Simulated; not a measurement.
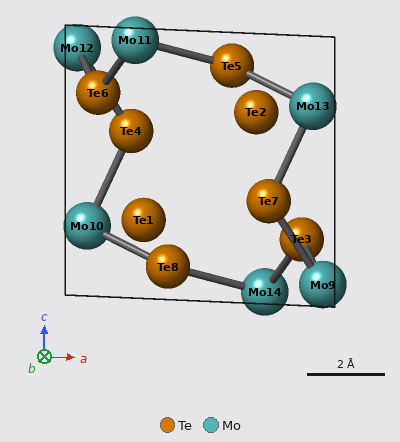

The structure as given in the input (ball-and-stick view of the cell of the calculation, along the b axis; atoms are numbered from 1 in the order of the input). An atom can appear more than once, as a periodic image. Near neighbours in the periodic cell (some may lie outside the picture): Te has 3 Mo at 2.73 Å; Te has 4 Mo at 2.72 to 2.82 Å; Mo has 4 Mo at 2.70 to 2.79 Å and 5 Te at 2.72 to 2.82 Å.

**Mo$_{3}$Te$_{4}$: single-point calculation**

System: Mo$_{3}$Te$_{4}$ (R-3, 14 atoms in the cell).
Method: DFT PBEsol, scalar-relativistic, plane waves, PAW, no spin polarisation.

The structure derives from an entry of the Crystallography Open Database. It belongs to a series of runs on one base structure; here: the database's cell and atoms. Figures and captions count atoms from 1; the log counts them from 0 in places.

What the program printed:
```
Engine: dft, x86_64-unknown-linux-gnu
Pseudopotentials: kind: paw
Pseudopotential: Te, paw, valence charge 16, recommended cutoff 420 eV (normal), Te.paw
Pseudopotential: Mo, paw, valence charge 14, recommended cutoff 420 eV (normal), Mo.paw
Functional definition: PBEsol
  exchange = pbesol_x
  correlation = pbesol_c
Crystal: 14 atoms, lattice volume = 349.172 Å³
Basis set: ecut = 420 eV, 6763 PW (Γ), exchange–correlation on 96×96×96 points (8 copies of the dense FFT grid, shifted against one another)
Bands: 128, of which v1, the nominal top of the filled ones, is band 106 counted from 1 (105 counted from 0)
Symmetry: 6 space group operations
Space group: R-3 (ITA 148), of the structure as read, at distance tolerance 7.0e-5 Å
k-points: 40 of 216
Non-local potential: Te, projectors of the file, l = 0: 2, l = 1: 2, l = 2: 2, l = 3: 2
Non-local potential: Mo, projectors of the file, l = 0: 3, l = 1: 2, l = 2: 2, l = 3: 1
PAW form: soft (Blöchl's): semilocal exchange-correlation on the pseudo side does not see the compensation charge
PAW frozen core: Te, regenerated for the run's functional, and the local potential with it (the file was generated under x = pbe(κ = 0.804, μ = 0.2195149727645171), c = pbe(β = 0.06672455060314922))
PAW frozen core: Mo, regenerated for the run's functional, and the local potential with it (the file was generated under x = pbe(κ = 0.804, μ = 0.2195149727645171), c = pbe(β = 0.06672455060314922))
PAW one-centre angular grid: Te, 590 points (default); XC on 64 Gauss nodes
PAW one-centre angular grid: Mo, 590 points (default); XC on 64 Gauss nodes
Initial density: superposition of atomic densities (neutral atoms: chi_scale 0, normalization atom), corrected by the library's trained network
Initial wavefunctions: pseudopotential atomic-orbital guess
Functional: x = pbesol(κ = 0.804, μ = 0.12345679012345678), c = pbesol(β = 0.046)
SCF iter   1: F=—  HF=-84600.484764 eV  |F-HF|=—  |Δ(HF+E_count)|=         —  Δρ=5.32e-3  dr2=6.37e-2  ethr=1.77e-3  ⟨swp⟩=6.0  Hψ=18592  notcnv=0
preconditioner: auto → LDOS  [metal: Δε(μ)=0.028 eV  Ē_g=6.802 eV  σ=0.100 eV  W_gap=0.16  n_scr=86 (ndim 8)  ℏωp=18.2 eV  f_vac=0.047  D(μ)=7.76/eV (n_scr^D=44)  β→1.0]
SCF iter   2: F=—  HF=-84600.494390 eV  |F-HF|=—  |Δ(HF+E_count)|=   9.63e-3  Δρ=2.35e-3  dr2=3.49e-2  ethr=3.00e-5  ⟨swp⟩=2.5  Hψ=10138  notcnv=0  defer=269
SCF iter   3: F=—  HF=-84600.484048 eV  |F-HF|=—  |Δ(HF+E_count)|=   1.03e-2  Δρ=8.18e-4  dr2=6.31e-3  ethr=1.65e-5  ⟨swp⟩=2.0  Hψ=8591  notcnv=0  defer=269
SCF iter   4: F=—  HF=-84600.482780 eV  |F-HF|=—  |Δ(HF+E_count)|=   1.27e-3  Δρ=1.99e-4  dr2=1.89e-4  ethr=2.97e-6  ⟨swp⟩=2.0  Hψ=6700  notcnv=0  defer=269
SCF iter   5: F=—  HF=-84600.482748 eV  |F-HF|=—  |Δ(HF+E_count)|=   3.15e-5  Δρ=4.45e-5  dr2=9.96e-6  ethr=8.93e-8  ⟨swp⟩=2.0  Hψ=8592  notcnv=0  defer=269
SCF iter   6: F=—  HF=-84600.483104 eV  |F-HF|=—  |Δ(HF+E_count)|=   3.56e-4  Δρ=1.52e-5  dr2=8.15e-7  ethr=4.70e-9  ⟨swp⟩=2.0  Hψ=8628  notcnv=0  defer=258
SCF iter   7: F=-84600.483104 eV  HF=-84600.483104 eV  |F-HF|=1.77e-8  |Δ(HF+E_count)|=   4.44e-9  Δρ=3.33e-6  dr2=4.26e-8  ethr=4.72e-11  ⟨swp⟩=10.9  Hψ=22280  notcnv=0
SCF 1 converged in 7 iterations: F = -84600.483104 eV  dr2 = 4.26e-8
  greatest PAW one-centre occupation: 0.999 electrons in one spin orbital (limit 2), on the Mo atom at site 13 (counted from 0), in its partial waves of l = 0
SCF converged after 7 iterations
Free energy (F): -84600.483104 eV
Harris-Foulkes:  -84600.483104 eV  (|F-HF|=1.77e-8)
Internal energy: -84600.443126 eV  (E = F + TS)
E sigma→0 (E₀):  -84600.463115 eV
Entropy (-TS):   -0.039979 eV (-2.856 meV/atom)
Fermi energy:    12.066073 eV
--- Per-component energies (eV) ---
  E_band       = -2684.976961
  E_kinetic    = 4106.316357
  E_local      = -19400.515178  (includes V_loc(G=0)·N_el)
  E_nonlocal   = -1586.842536
  E_hartree    = 10163.305464
  E_xc         = -2084.850825
  E_vxc        = -2209.036583  (∫ρ·V_xc dr)
  E_paw        = -55546.718480  (= ΣΔE_a)
  E_vpaw       = -3921.511185  (= ΣTr[D̂ρ^β])
  E_aug_tail   = -0.001177  (compensation charges beyond the density's cutoff)
  E_ewald      = -20255.391066
  E_core_change = 4.254318  (= ΣΔE_core)
  E_smearing   = -0.039979  (= −TS)
  E_closure    = -0.000000  (closes the sum)
  Σ components = -84600.483104   (vs F -84600.483104, Δ=0.00e0)
--- Forces (eV/Å), atoms counted from 1 ---
  atom   1  Te     0.00000000     0.00000000    -0.08349771
  atom   2  Te    -0.00000000    -0.00000000     0.08349771
  atom   3  Te    -0.01427990     0.08698782     0.05190000
  atom   4  Te    -0.06819371    -0.05586067     0.05190000
  atom   5  Te     0.08247361    -0.03112715     0.05190000
  atom   6  Te     0.01427990    -0.08698782    -0.05190000
  atom   7  Te     0.06819371     0.05586067    -0.05190000
  atom   8  Te    -0.08247361     0.03112715    -0.05190000
  atom   9  Mo     0.30321423     0.01603349    -0.19405124
  atom  10  Mo    -0.16549252     0.25457448    -0.19405124
  atom  11  Mo    -0.13772171    -0.27060797    -0.19405124
  atom  12  Mo    -0.30321423    -0.01603349     0.19405124
  atom  13  Mo     0.16549252    -0.25457448     0.19405124
  atom  14  Mo     0.13772171     0.27060797     0.19405124
  max |Σ_I F_I| component: 1.11e-16 eV/Å
--- Stress (GPa, compression-positive) ---
       -1.477858      -0.000000       0.000000
        0.000000      -1.477858      -0.000000
        0.000000      -0.000000      -1.107691
  P = ⅓ Tr σ = -1.3545 GPa (-13.545 kbar)
--- Band table (eV; the first three rows and the last of 40) ---
  k-point 0: bands = ["-48.4784", "-48.3854", "-48.3571", "-48.3571", "-48.3130", "-48.3130", "-24.5418", "-24.5414", "-24.5414", "-24.5386", "-24.5360", "-24.5360", "-24.5302", "-24.5278", "-24.5276", "-24.5276", "-24.5266", "-24.5266", "-24.5237", "-24.5193", "-24.5193", "-24.5191", "-24.5177", "-24.5177", "-24.4863", "-24.4863", "-24.4854", "-24.4840", "-24.4840", "-24.4832", "-24.4785", "-24.4781", "-24.4761", "-24.4761", "-24.4755", "-24.4755", "-24.3655", "-24.3655", "-24.3653", "-24.3653", "-24.3495", "-24.3495", "-24.3490", "-24.3490", "-24.3438", "-24.3433", "-22.9867", "-22.8611", "-22.8119", "-22.8081", "-22.8081", "-22.8027", "-22.8027", "-22.5002", "-22.5002", "-22.4437", "-22.2983", "-22.2983", "-22.2922", "-22.2853", "-22.2036", "-22.2036", "-22.2029", "-22.2029", "-0.4619", "0.8918", "0.8918", "1.0937", "1.2293", "1.2373", "1.2373", "1.6341", "6.8440", "6.8440", "7.0748", "7.4826", "7.4826", "7.6045", "8.0773", "8.0773", "8.0895", "8.1348", "8.5110", "8.5110", "8.8470", "9.1146", "9.1146", "9.3812", "9.5901", "9.5901", "10.1770", "10.3600", "10.3884", "10.3884", "10.6288", "10.6390", "10.6390", "10.6923", "10.6923", "11.1068", "11.1719", "11.1719", "11.4498", "11.8661", "11.8661", "12.0089", "12.7263", "12.7263", "13.6743", "13.6743", "13.6791", "13.6791", "13.8600", "14.2302", "14.4779", "14.7753", "14.7753", "14.9653", "14.9653", "15.0366", "15.4126", "15.4126", "15.4286", "15.6560", "15.6560", "16.4128", "16.6885", "17.5061"]
  k-point 1: bands = ["-48.4782", "-48.3855", "-48.3573", "-48.3571", "-48.3130", "-48.3128", "-24.5432", "-24.5418", "-24.5408", "-24.5379", "-24.5360", "-24.5357", "-24.5303", "-24.5280", "-24.5277", "-24.5275", "-24.5267", "-24.5266", "-24.5236", "-24.5200", "-24.5192", "-24.5190", "-24.5175", "-24.5168", "-24.4863", "-24.4862", "-24.4854", "-24.4843", "-24.4840", "-24.4831", "-24.4785", "-24.4780", "-24.4765", "-24.4763", "-24.4753", "-24.4752", "-24.3656", "-24.3655", "-24.3653", "-24.3652", "-24.3495", "-24.3495", "-24.3490", "-24.3490", "-24.3438", "-24.3433", "-22.9862", "-22.8617", "-22.8123", "-22.8114", "-22.8075", "-22.8029", "-22.7995", "-22.5003", "-22.4997", "-22.4439", "-22.2987", "-22.2980", "-22.2933", "-22.2842", "-22.2079", "-22.2042", "-22.2024", "-22.1987", "-0.3979", "0.7642", "0.9196", "1.0633", "1.1665", "1.2572", "1.3269", "1.6148", "6.8286", "6.8871", "7.1898", "7.4104", "7.4749", "7.6095", "7.8635", "7.9998", "8.0794", "8.3574", "8.5964", "8.6324", "8.9204", "9.1021", "9.1683", "9.3810", "9.5237", "9.6390", "9.9792", "10.3662", "10.4274", "10.4736", "10.5444", "10.5704", "10.6590", "10.7349", "10.7888", "11.0016", "11.2069", "11.2268", "11.3980", "11.8479", "11.8743", "12.0221", "12.5662", "12.6737", "13.5361", "13.6495", "13.7245", "13.8454", "13.9462", "14.2545", "14.4695", "14.6776", "14.8293", "14.8697", "14.9207", "14.9738", "15.2400", "15.4004", "15.4552", "15.6557", "15.7446", "16.3634", "16.7724", "17.1382"]
  k-point 2: bands = ["-48.4780", "-48.3858", "-48.3578", "-48.3571", "-48.3130", "-48.3124", "-24.5446", "-24.5425", "-24.5407", "-24.5369", "-24.5360", "-24.5352", "-24.5303", "-24.5288", "-24.5277", "-24.5274", "-24.5269", "-24.5264", "-24.5233", "-24.5208", "-24.5191", "-24.5189", "-24.5169", "-24.5156", "-24.4864", "-24.4861", "-24.4853", "-24.4847", "-24.4839", "-24.4832", "-24.4783", "-24.4778", "-24.4771", "-24.4767", "-24.4750", "-24.4749", "-24.3656", "-24.3655", "-24.3654", "-24.3651", "-24.3495", "-24.3494", "-24.3491", "-24.3490", "-24.3437", "-24.3434", "-22.9851", "-22.8628", "-22.8146", "-22.8131", "-22.8058", "-22.8031", "-22.7970", "-22.5005", "-22.4986", "-22.4445", "-22.2996", "-22.2972", "-22.2947", "-22.2828", "-22.2114", "-22.2048", "-22.2020", "-22.1955", "-0.2170", "0.4569", "0.9905", "1.0934", "1.1306", "1.2288", "1.3785", "1.5774", "6.8409", "6.9238", "7.2151", "7.2759", "7.5368", "7.7156", "7.8438", "7.9694", "8.1359", "8.4870", "8.5189", "8.7970", "9.0246", "9.1016", "9.2440", "9.4676", "9.5680", "9.6789", "9.9258", "10.1607", "10.3123", "10.4173", "10.4709", "10.5647", "10.6546", "10.7949", "10.8629", "11.0302", "11.1593", "11.2816", "11.3736", "11.7990", "11.8787", "12.0214", "12.3900", "12.5097", "13.4997", "13.5931", "13.7847", "14.0148", "14.0923", "14.2932", "14.4543", "14.5867", "14.6226", "14.7603", "14.8659", "15.0163", "15.1074", "15.3017", "15.4182", "15.6407", "15.7523", "16.4831", "16.9094", "16.9965"]
  k-point 39: bands = ["-48.4770", "-48.3867", "-48.3584", "-48.3584", "-48.3117", "-48.3117", "-24.5493", "-24.5397", "-24.5397", "-24.5371", "-24.5371", "-24.5343", "-24.5313", "-24.5313", "-24.5285", "-24.5279", "-24.5279", "-24.5258", "-24.5214", "-24.5195", "-24.5195", "-24.5167", "-24.5167", "-24.5123", "-24.4869", "-24.4869", "-24.4850", "-24.4847", "-24.4841", "-24.4841", "-24.4784", "-24.4784", "-24.4770", "-24.4770", "-24.4748", "-24.4743", "-24.3655", "-24.3655", "-24.3651", "-24.3651", "-24.3494", "-24.3494", "-24.3491", "-24.3491", "-24.3435", "-24.3434", "-22.9785", "-22.8669", "-22.8161", "-22.8141", "-22.8141", "-22.7963", "-22.7963", "-22.4973", "-22.4973", "-22.4480", "-22.3012", "-22.2955", "-22.2955", "-22.2791", "-22.2169", "-22.2169", "-22.1919", "-22.1919", "0.7532", "0.7532", "0.8172", "0.8588", "0.8768", "0.8768", "1.0777", "1.1278", "7.1374", "7.1820", "7.3809", "7.3809", "7.4988", "8.0730", "8.0730", "8.1191", "8.2998", "8.2998", "8.5880", "9.1309", "9.2638", "9.2638", "9.5123", "9.5123", "9.8197", "9.9007", "9.9189", "9.9189", "9.9490", "9.9490", "10.5565", "10.5565", "10.6613", "10.6613", "10.8271", "10.9376", "11.2235", "11.3640", "11.3907", "11.3907", "11.4685", "11.4685", "12.1692", "12.1692", "13.5512", "13.5512", "13.9374", "13.9538", "14.0073", "14.0073", "14.3465", "14.4411", "14.4637", "14.4637", "14.6246", "14.6246", "14.9804", "15.2975", "15.2975", "16.0234", "16.1254", "16.1254", "17.2508", "17.5798"]
--- Löwdin populations: 14 sites ---
  site symbol       q [e]
     0     Te     15.9588
     1     Te     15.9588
     2     Te     15.9084
     3     Te     15.9084
     4     Te     15.9084
     5     Te     15.9084
     6     Te     15.9084
     7     Te     15.9084
     8     Mo     13.9563
     9     Mo     13.9563
    10     Mo     13.9563
    11     Mo     13.9563
    12     Mo     13.9563
    13     Mo     13.9563
  spilling = 0.004220 (of n_electrons = 212.000000)
```

File populations.tsv:
```
# site	symbol	l	j	q
# orbitals = lowdin
# n_electrons = 212.000000
# spilling = 0.004220
0	Te	0_5S	-	1.826627
0	Te	1_5P	-	4.134459
0	Te	2_4D	-	9.997714
1	Te	0_5S	-	1.826627
1	Te	1_5P	-	4.134459
1	Te	2_4D	-	9.997714
2	Te	0_5S	-	1.775261
2	Te	1_5P	-	4.135692
2	Te	2_4D	-	9.997413
3	Te	0_5S	-	1.775261
3	Te	1_5P	-	4.135692
3	Te	2_4D	-	9.997413
4	Te	0_5S	-	1.775261
4	Te	1_5P	-	4.135692
4	Te	2_4D	-	9.997413
5	Te	0_5S	-	1.775261
5	Te	1_5P	-	4.135692
5	Te	2_4D	-	9.997413
6	Te	0_5S	-	1.775261
6	Te	1_5P	-	4.135692
6	Te	2_4D	-	9.997413
7	Te	0_5S	-	1.775261
7	Te	1_5P	-	4.135692
7	Te	2_4D	-	9.997413
8	Mo	0_4S	-	1.963917
8	Mo	0_5S	-	0.575491
8	Mo	1_4P	-	5.989821
8	Mo	2_4D	-	5.427023
9	Mo	0_4S	-	1.963917
9	Mo	0_5S	-	0.575491
9	Mo	1_4P	-	5.989821
9	Mo	2_4D	-	5.427023
10	Mo	0_4S	-	1.963917
10	Mo	0_5S	-	0.575491
10	Mo	1_4P	-	5.989821
10	Mo	2_4D	-	5.427023
11	Mo	0_4S	-	1.963917
11	Mo	0_5S	-	0.575491
11	Mo	1_4P	-	5.989821
11	Mo	2_4D	-	5.427023
12	Mo	0_4S	-	1.963917
12	Mo	0_5S	-	0.575491
12	Mo	1_4P	-	5.989821
12	Mo	2_4D	-	5.427023
13	Mo	0_4S	-	1.963917
13	Mo	0_5S	-	0.575491
13	Mo	1_4P	-	5.989821
13	Mo	2_4D	-	5.427023
```

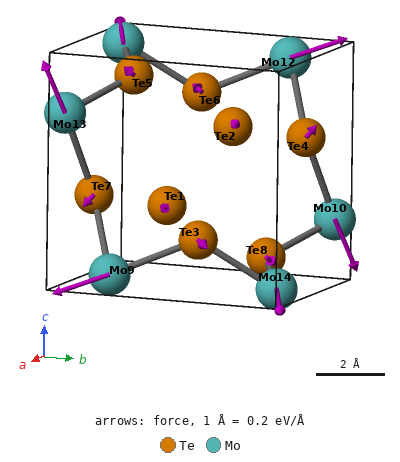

Forces on the atoms as pink arrows (ball-and-stick view of the cell of the calculation, seen slightly off an axis; atoms are numbered from 1 in the order of the input). The largest act on all 6 Mo atoms (0.36 eV/Å). The geometry is not a stationary point of this energy.

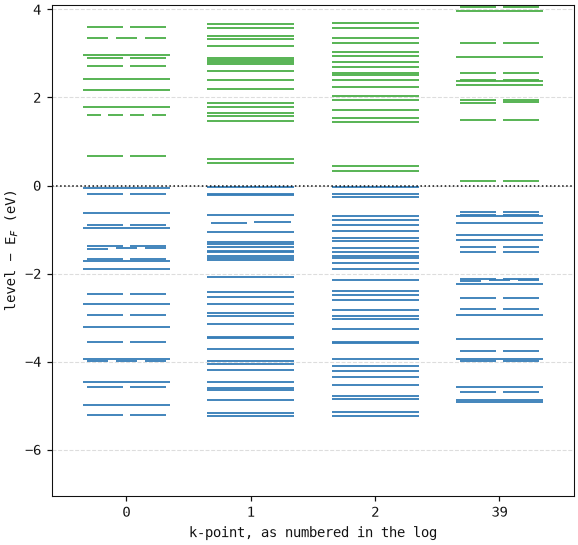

Kohn–Sham levels near the Fermi level (dotted) at the few k-points that the log prints; levels within 0.02 eV of each other stand side by side. The system is metallic on the full mesh.

The run was set up as follows.

The input:
```yaml
crystal:
  lattice:
    - [5.0895, 2.938424195, 3.8913333333]
    - [-5.0895, 2.938424195, 3.8913333333]
    - [0.0, -5.8768483901, 3.8913333333]
  atoms:
    - { symbol: Te, position: [0.29112, 0.29112, 0.29112] }
    - { symbol: Te, position: [0.70888, 0.70888, 0.70888] }
    - { symbol: Te, position: [0.87742, 0.61856, 0.24499] }
    - { symbol: Te, position: [0.24499, 0.87742, 0.61856] }
    - { symbol: Te, position: [0.61856, 0.24499, 0.87742] }
    - { symbol: Te, position: [0.12258, 0.38144, 0.75501] }
    - { symbol: Te, position: [0.75501, 0.12258, 0.38144] }
    - { symbol: Te, position: [0.38144, 0.75501, 0.12258] }
    - { symbol: Mo, position: [0.95521, 0.25991, 0.08152] }
    - { symbol: Mo, position: [0.08152, 0.95521, 0.25991] }
    - { symbol: Mo, position: [0.25991, 0.08152, 0.95521] }
    - { symbol: Mo, position: [0.04479, 0.74009, 0.91848] }
    - { symbol: Mo, position: [0.91848, 0.04479, 0.74009] }
    - { symbol: Mo, position: [0.74009, 0.91848, 0.04479] }
basis:
  ecutwfc: 420
kpoints:
  mp_grid: { grid: [6, 6, 6] }
hamiltonian:
  xc: pbesol
scf:
  occupations: { method: gaussian, width: 0.1 }
output:
  forces: true
  stress: true
  eigenvalues: true
  populations: true
```

Launch command:
```bash
dft run input.yaml --threads 4 --pin off --max-ram 10240MiB --backend cpu --events-out ev --progress --plain --runs-dir out
```

Key numbers:

- outcome: converged
- space group (tolerance 0.01 Å): R-3 (148)
- electrons treated: 212
- free energy: −84600.4831 eV
- Fermi energy: 12.066 eV
- gap on the k-point mesh: none (metallic)
- pressure: −1.35 GPa
- largest force (length of the vector): 0.360 eV/Å
- hardware: 4 threads of Intel Xeon (Granite Rapids), 32 GiB of memory available, shared host
- wall time: 15 s (CPU time 59 s)
- peak memory: 1.9 GiB
